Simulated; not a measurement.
# Ru$_{6}$F (slab): what the fields show

```xyz
7
Lattice="2.7198 0.0000 0.0000 0.0000 4.2967 0.0000 0.0000 0.0000 20.8383" Properties=species:S:1:pos:R:3 pbc="T T T"
Ru    0.0000    3.2225    3.9999
Ru    1.3599    1.0742    4.7851
Ru    1.3599    3.2225    6.3555
Ru    0.0000    1.0742    7.1005
Ru    0.0000    3.2225    8.6867
Ru    1.3599    1.0742    9.3383
F     1.3599    1.5038   11.1664
```

Not relaxed (largest force 1.1 eV/Å); computed without spin polarisation; PAW files of the earlier set (soft_1).

Level of theory: DFT PBE, scalar-relativistic, plane waves, PAW.

Core electrons are frozen (PAW), and the valence fields are smoothed inside the atomic spheres.

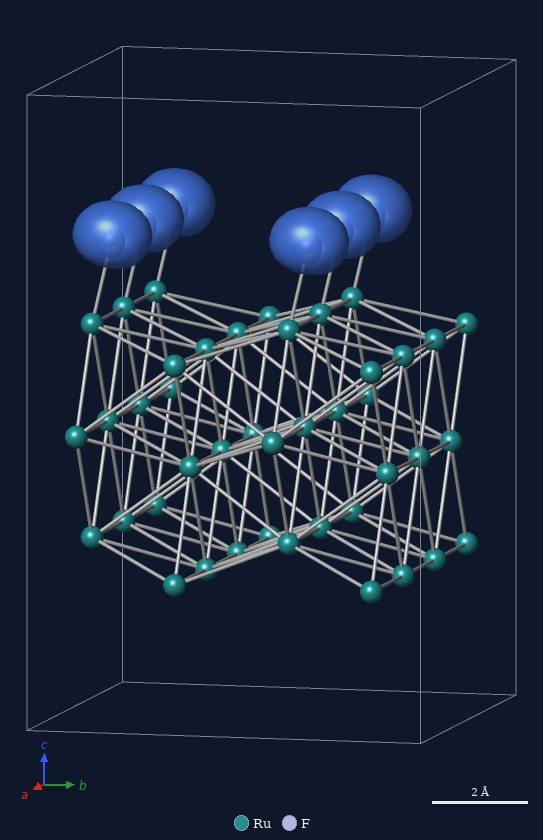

Figure 1. Isosurface of the ELF at 0.7 (blue), seen slightly off an axis. Core shells and regions of very low density are left out. Sticks mark near contacts.

### Identify the bonds, lone pairs and shells in this picture.

At this value the surface marks out one region wrapped around F (its valence shell), counted in one cell of 7 atoms. Counts are for one cell; the picture repeats the cell along the surface. Profiles from the grid: Ru–F (1.88 Å): the ELF peaks at about 0.75 in the valence shell of F, 0.5 Å from its nucleus, and drops to about 0.20 between the two atoms; no localised pair shows between them. Ru–Ru (2.62 Å): the ELF is about 0.35 at the midpoint.

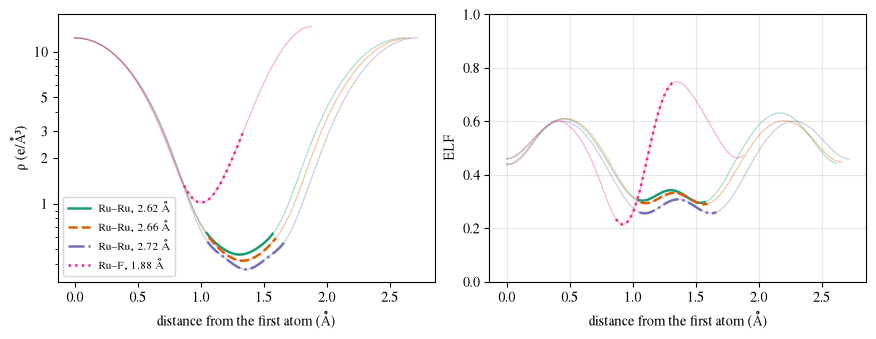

Figure 2. Valence electron density and electron localisation function along straight lines between neighbouring atoms. Thin, pale parts lie inside the atomic spheres.

### What can be read from the curves?

Ru–Ru (2.62 Å): ρ is about 0.46 e/Å³ halfway; the ELF is about 0.35 at the midpoint.
Ru–Ru (2.66 Å): ρ at the midpoint is about 0.42 e/Å³; the ELF is about 0.35 at the midpoint.
Ru–Ru (2.72 Å): ρ at the midpoint is about 0.37 e/Å³; the ELF is about 0.30 at the midpoint.
Ru–F (1.88 Å): the density is about 1.1 e/Å³ at the midpoint; the ELF peaks at about 0.75 in the valence shell of F, 0.5 Å from its nucleus, and drops to about 0.20 between the two atoms: no localised pair shows between them.

### Does the calculation give a band gap?

It is gapless in this calculation (a metal or semimetal).

Run time: a run of the PBE relaxation behind this (7 atoms in its input) took 19 s of wall time on 4 threads of Intel Xeon Platinum 8488C (Sapphire Rapids), with a peak memory of 0.81 GiB. Launch command: `dft run input.yaml --threads 4 --pin off --max-ram 12288MiB --backend cpu --events-out ev --progress --plain --runs-dir out`. The host was shared, so the time is rough. The program was a development build.
